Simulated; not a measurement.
**BaTiO3: single-point calculation**

The run: single-point calculation of BaTiO3 (Amm2, 5 atoms in the cell). Method and program: DFT PBE, scalar-relativistic, plane waves, PAW, no spin polarisation.

The structure derives from a Materials Project entry. Figures and captions count atoms from 1; the log counts them from 0 in places.

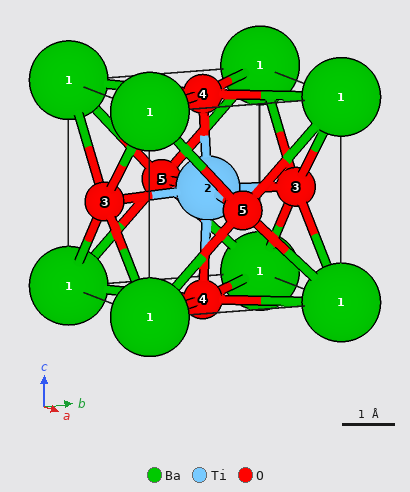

Fig. 1: The input geometry (ball-and-stick view of the cell of the calculation, seen slightly off an axis; atoms are numbered from 1 in the order of the input).

### The input
```yaml
crystal:
  lattice:
    - [3.98333387, 0.0, 0.0]
    - [0.0, 2.8625951084, 2.875339531]
    - [0.0, -2.8625951084, 2.875339531]
  atoms:
    - { symbol: Ba, position: [0.0, 0.00341385, 0.00341385] }
    - { symbol: Ti, position: [0.5, 0.51850382, 0.51850382] }
    - { symbol: O, position: [0.5, 0.97842567, 0.4913519] }
    - { symbol: O, position: [0.5, 0.4913519, 0.97842567] }
    - { symbol: O, position: [0.0, 0.48820476, 0.48820476] }
basis:
  ecutwfc: 420
kpoints:
  mp_grid: { grid: [4, 4, 4] }
hamiltonian:
  xc: pbe
scf:
  occupations: { method: gaussian, width: 0.1 }
output:
  forces: true
  stress: true
  eigenvalues: true
```

Machine: 8 threads of Arm Neoverse V2, 24 GiB of memory available, shared host.

Command:
```bash
dft run input.yaml --threads 8 --pin off --max-ram 14336MiB --backend cpu --events-out ev --progress --plain --runs-dir out
```

### Output
```
Engine: dft, aarch64-unknown-linux-gnu
Pseudopotentials: kind: paw
Pseudopotential: Ba, paw, valence charge 10, recommended cutoff 420 eV (normal), Ba.paw
Pseudopotential: Ti, paw, valence charge 12, recommended cutoff 420 eV (normal), Ti.paw
Pseudopotential: O, paw, valence charge 6, recommended cutoff 420 eV (normal), O.paw
Functional definition: PBE
  parameter kappa = 0.804
  parameter beta = 0.06672455060314922
  exchange = pbe_x(kappa = kappa, mu = beta*pi^2/3)
  correlation = pbe_c(beta = beta)
Crystal: 5 atoms, lattice volume = 65.573 Å³
Basis set: ecut = 420 eV, 1301 PW (Γ), exchange–correlation on 54×60×60 points (8 copies of the dense FFT grid, shifted against one another)
Bands: 25, of which v1, the nominal top of the filled ones, is band 20 counted from 1 (19 counted from 0)
Symmetry: 4 space group operations
Space group: Amm2 (ITA 38), of the structure as read, at distance tolerance 4.0e-5 Å
k-points: 21 of 64 (time reversal used)
Non-local potential: Ba, projectors of the file, l = 0: 3, l = 1: 2, l = 2: 2, l = 3: 2
Non-local potential: Ti, projectors of the file, l = 0: 3, l = 1: 2, l = 2: 3, l = 3: 1
Non-local potential: O, projectors of the file, l = 0: 2, l = 1: 2, l = 2: 1
PAW form: soft (Blöchl's): semilocal exchange-correlation on the pseudo side does not see the compensation charge
PAW one-centre angular grid: Ba, 194 points (default); XC on 64 Gauss nodes
PAW one-centre angular grid: Ti, 590 points (default); XC on 64 Gauss nodes
PAW one-centre angular grid: O, 110 points (default); XC on 64 Gauss nodes
Initial density: superposition of atomic densities (neutral atoms: chi_scale 0, normalization atom), corrected by the library's trained network
Initial wavefunctions: pseudopotential atomic-orbital guess
Functional: x = pbe(κ = 0.804, μ = 0.2195149727645171), c = pbe(β = 0.06672455060314922)
SCF iter   1: F=—  HF=-10159.615401 eV  |F-HF|=—  |Δ(HF+E_count)|=         —  Δρ=1.47e-3  dr2=9.10e-4  ethr=1.77e-3  ⟨swp⟩=5.9  Hψ=2555  notcnv=0
preconditioner: auto → Resta (q_TF=auto, 2.513 Å⁻¹)  ε∞=5.7  [insulator: Δε(μ)=2.181 eV  Ē_g=11.992 eV  σ=0.100 eV  W_gap=1.00  n_scr=18 (ndim 8)  ℏωp=25.9 eV  f_vac=0.000  D(μ)=0.00/eV (n_scr^D=0)  ε∞_Penn≈5.7]
SCF iter   2: F=—  HF=-10159.615777 eV  |F-HF|=—  |Δ(HF+E_count)|=   3.76e-4  Δρ=7.11e-4  dr2=2.14e-4  ethr=2.28e-6  ⟨swp⟩=2.0  Hψ=1052  notcnv=0
SCF iter   3: F=—  HF=-10159.615963 eV  |F-HF|=—  |Δ(HF+E_count)|=   1.86e-4  Δρ=1.21e-4  dr2=1.41e-5  ethr=5.35e-7  ⟨swp⟩=2.9  Hψ=831  notcnv=0
SCF iter   4: F=—  HF=-10159.615918 eV  |F-HF|=—  |Δ(HF+E_count)|=   4.49e-5  Δρ=4.61e-5  dr2=1.81e-6  ethr=3.53e-8  ⟨swp⟩=2.0  Hψ=886  notcnv=0
iter 5 did not close the SCF: its close was put off for the readings that it lacked (scf_convergence_deferred on its scf_iter line)
SCF iter   5: F=-10159.615918 eV  HF=-10159.615918 eV  |F-HF|=3.26e-8  |Δ(HF+E_count)|=   2.00e-9  Δρ=1.38e-5  dr2=9.76e-8  ethr=4.53e-9  ⟨swp⟩=2.9  Hψ=937  notcnv=0
SCF iter   6: F=-10159.615918 eV  HF=-10159.615918 eV  |F-HF|=5.46e-12  |Δ(HF+E_count)|=   1.08e-8  Δρ=4.54e-6  dr2=9.04e-9  ethr=2.44e-10  ⟨swp⟩=7.5  Hψ=2599  notcnv=0
SCF 1 converged in 6 iterations: F = -10159.615918 eV  dr2 = 9.04e-9
  greatest PAW one-centre occupation: 0.999 electrons in one spin orbital (limit 2), on the Ti atom at site 1 (counted from 0), in its partial waves of l = 0
```

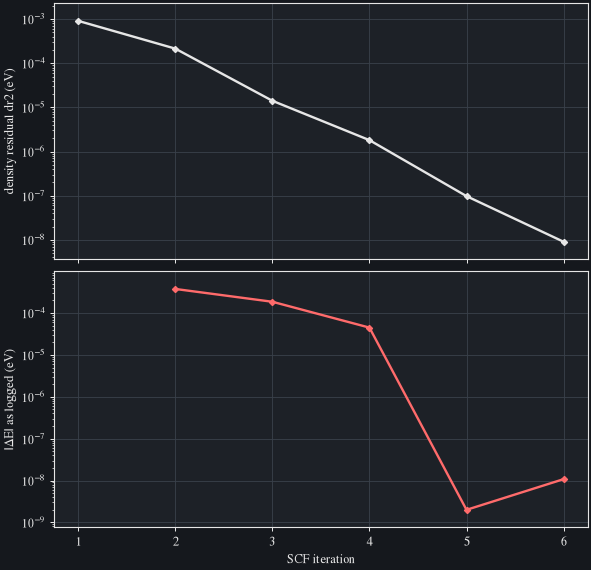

Fig. 2: Convergence of the self-consistent field: density residual dr2 and size of the energy change against the SCF iteration. The residual falls at every step.

```
SCF converged after 6 iterations
Free energy (F): -10159.615918 eV
Harris-Foulkes:  -10159.615918 eV  (|F-HF|=5.46e-12)
Internal energy: -10159.615918 eV  (E = F + TS)
E sigma→0 (E₀):  -10159.615918 eV
Fermi energy:    11.093433 eV
--- Per-component energies (eV) ---
  E_band       = -151.907573
  E_kinetic    = 969.595010
  E_local      = -2144.838998  (includes V_loc(G=0)·N_el)
  E_nonlocal   = 203.762213
  E_hartree    = 837.293389
  E_xc         = -491.220090
  E_vxc        = -545.778247  (∫ρ·V_xc dr)
  E_paw        = -6744.696195  (= ΣΔE_a)
  E_vpaw       = -309.245027  (= ΣTr[D̂ρ^β])
  E_aug_tail   = 0.007388  (compensation charges beyond the density's cutoff)
  E_ewald      = -2789.518635
  E_smearing   = -0.000000  (= −TS)
  E_closure    = 0.000000  (closes the sum)
  Σ components = -10159.615918   (vs F -10159.615918, Δ=0.00e0)
--- Forces (eV/Å), atoms counted from 1 ---
  atom   1  Ba    -0.00000000     0.00000000     0.04619425
  atom   2  Ti    -0.00000000     0.00000000     0.19284515
  atom   3  O     -0.00000000     0.00488952    -0.08028516
  atom   4  O     -0.00000000    -0.00488952    -0.08028516
  atom   5  O     -0.00000000     0.00000000    -0.07849463
  max |Σ_I F_I| component: 2.55e-5 eV/Å
--- Stress (GPa, compression-positive) ---
        1.288197       0.000000       0.000000
        0.000000       1.429239      -0.000000
        0.000000      -0.000000       1.447474
  P = ⅓ Tr σ = 1.3883 GPa (13.883 kbar)
--- Band table (eV; the first three rows and the last of 21) ---
  k-point 0: bands = ["-46.3618", "-22.6333", "-22.6317", "-22.5794", "-14.7446", "-6.7929", "-6.1570", "-6.1008", "0.0615", "0.0623", "0.0988", "7.7327", "7.7434", "7.7782", "8.6185", "8.6778", "8.8738", "9.5079", "9.5313", "9.6082", "12.1925", "12.3911", "12.4601", "14.2969", "14.3530"]
  k-point 1: bands = ["-46.3614", "-22.6546", "-22.6316", "-22.5785", "-14.6939", "-6.8499", "-6.1109", "-6.0655", "0.1310", "0.1717", "0.2612", "6.9071", "7.5771", "7.6117", "8.1551", "8.3242", "8.5536", "8.8051", "9.2816", "9.4249", "12.3285", "13.0285", "13.0350", "14.3061", "15.3689"]
  k-point 2: bands = ["-46.3611", "-22.6764", "-22.6307", "-22.5776", "-14.6419", "-6.9824", "-6.0850", "-5.9133", "0.2035", "0.2480", "0.4571", "6.1451", "7.3382", "7.3531", "7.8440", "8.1486", "8.2087", "8.3481", "9.0904", "9.2462", "12.3854", "13.6790", "13.7004", "14.2870", "16.0105"]
  k-point 20: bands = ["-46.3594", "-22.6717", "-22.6698", "-22.6283", "-14.5064", "-5.9783", "-5.9666", "-5.8545", "-0.6483", "-0.5655", "-0.5557", "5.6844", "6.3607", "6.3762", "7.5873", "7.6255", "7.6485", "9.8215", "9.9760", "9.9943", "14.2213", "14.2575", "14.3582", "16.4792", "16.6392"]
```

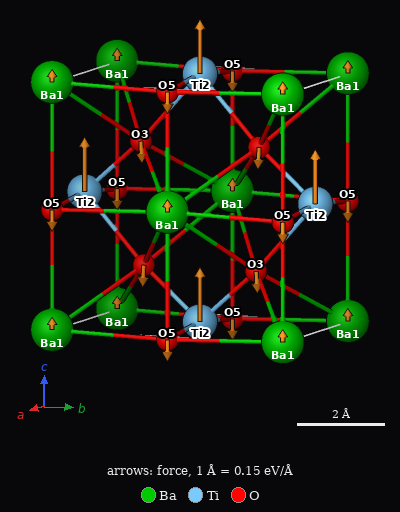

Fig. 3: Forces on the atoms as orange arrows (ball-and-stick view of the cell 2 times as large as that of the calculation, set on its symmetry axes, seen slightly off an axis; atoms are numbered from 1 in the order of the input). The largest act on Ti2 (0.19 eV/Å); all 3 O atoms (0.08 eV/Å). The geometry is not a stationary point of this energy.

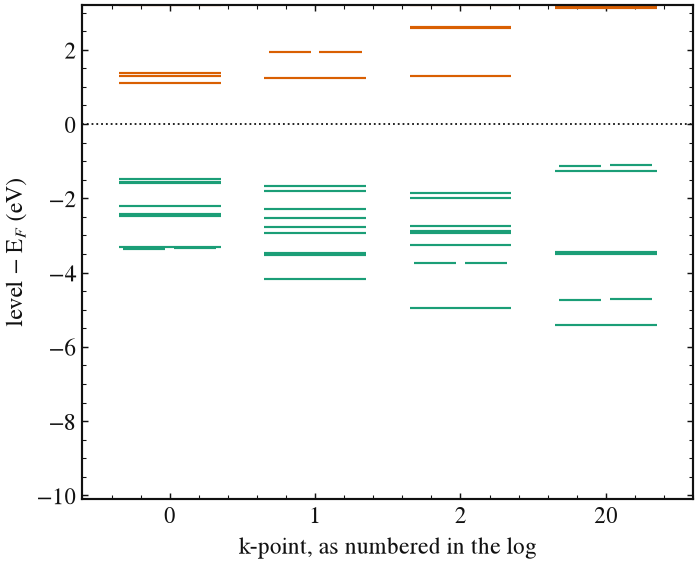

Fig. 4: Kohn–Sham levels near the Fermi level (dotted) at the few k-points that the log prints; levels within 0.02 eV of each other stand side by side. Among these points the highest filled and lowest empty levels are 2.20 eV apart, which is the gap on the mesh.

### Summary

```csv
quantity,value
outcome,converged
space group (tolerance 0.01 Å),Amm2 (38)
electrons treated,40
free energy,−10159.6159 eV
Fermi energy,11.093 eV
gap on the k-point mesh,2.20 eV
pressure,1.39 GPa
largest force (length of the vector),0.193 eV/Å
wall time,1.2 s (CPU time 5.5 s)
peak memory,0.39 GiB
```
